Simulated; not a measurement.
# Au: why a crystal expands when it is heated

Gold (Au) in the cubic space group Fm3̄m. Phonons at six volumes (PBEsol) give the vibrational free energy that is added to the static energy. Triangles mark the minima; the curves are shifted so that they don't overlap.

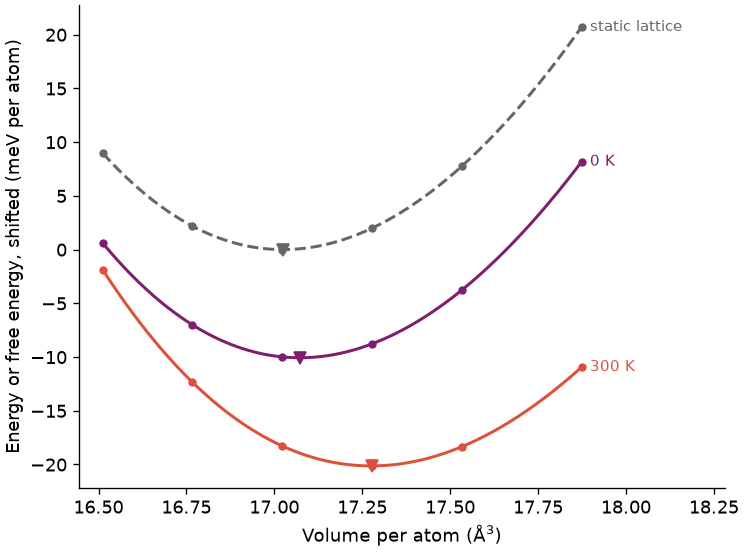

Zero-point vibrations alone move the best volume from 17.02 to 17.07 Å³ per atom, by 0.28 %. At 300 K the minimum lies at 17.28 Å³, 1.2 % above that at 0 K. Where phonons soften on expansion, a larger volume gains entropy, and with temperature that outweighs the elastic cost.

Unless a measurement is named, the values are calculated.

Run time: 3 min on 4 threads of Intel Xeon Platinum 8259CL at 2.50GHz (Skylake/Cascade Lake), shared host (DFPT phonons, PBEsol, Au, 1 atom, k-mesh 20×20×20, cutoff 420 eV, q-mesh 4×4×4).
